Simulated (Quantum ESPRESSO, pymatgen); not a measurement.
# The cell of In by four functionals, against the measured one

In, tetragonal, space group I4/mmm (No. 139); a = 3.251 Å and c = 4.947 Å, as measured (doi:10.1107/S0108768106003314). The cell and the atoms were relaxed at zero pressure with four functionals in Quantum ESPRESSO.

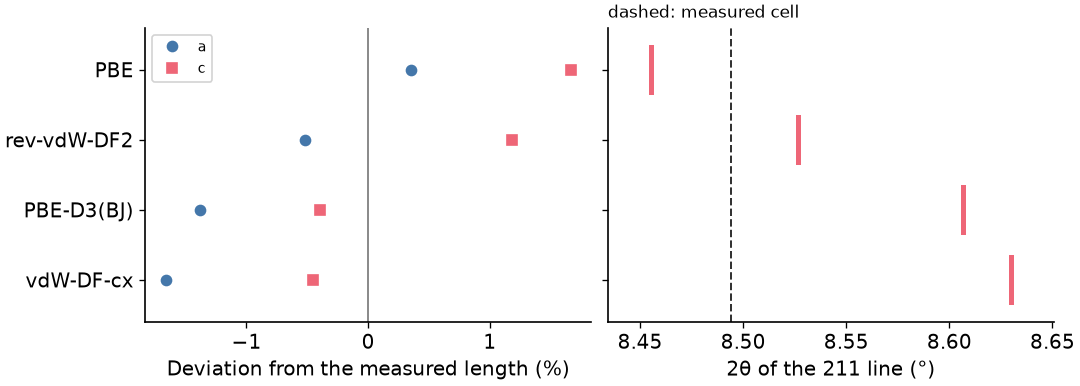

rev-vdW-DF2 comes closest to the measured volume (+0.1 %); vdW-DF-cx gives the smallest cell (−3.7 %) and PBE the largest (+2.4 %). The dispersion correction in PBE-D3(BJ) makes the cell's volume 5.4 % smaller than with PBE alone. Measured against experiment, every functional gives a larger c/a, by 1.0 % or more. That can be an error that they share or lie with the measured cell, its temperature for one. In a powder pattern that matters: with X-rays of 0.2066 Å the (211) line stands at 8.49° for the measured cell and between 8.46° and 8.63° for the computed ones. The computed cells leave out thermal expansion and zero-point motion, which usually make a real cell slightly larger; the temperature of the measurement isn't recorded.

```
 functional  a (Å)  c (Å)  volume (%)
   measured  3.251  4.947            
  vdW-DF-cx  3.197  4.925        −3.7
 PBE-D3(BJ)  3.206  4.928        −3.1
rev-vdW-DF2  3.234  5.006        +0.1
        PBE  3.262  5.030        +2.4
```

What the underlying runs cost (In), on shared hosts:

| program | run | level | atoms | k-mesh | cutoff | hardware | wall time |
| --- | --- | --- | --- | --- | --- | --- | --- |
| pymatgen | X-ray powder pattern | – | – | – | – | 3 threads of Intel Xeon at 2.80GHz (Skylake/Cascade Lake) | 2.6 s |
| Quantum ESPRESSO's pw.x | cell relaxation | PBE | 1 | 14×14×14 | 544.2 eV | 4 MPI ranks of Arm Neoverse V1 | 57 s |
| Quantum ESPRESSO's pw.x | cell relaxation | PBE-D3(BJ) | 1 | 14×14×14 | 544.2 eV | 4 MPI ranks of Arm Neoverse V1 | 49 s |
| Quantum ESPRESSO's pw.x | cell relaxation | vdW-DF-cx | 1 | 14×14×14 | 544.2 eV | 4 MPI ranks of Arm Neoverse V1 | 72 s |
| Quantum ESPRESSO's pw.x | cell relaxation | rev-vdW-DF2 | 1 | 14×14×14 | 544.2 eV | 4 MPI ranks of Arm Neoverse V1 | 69 s |

[This study's Quantum ESPRESSO runs used version 7.5.]
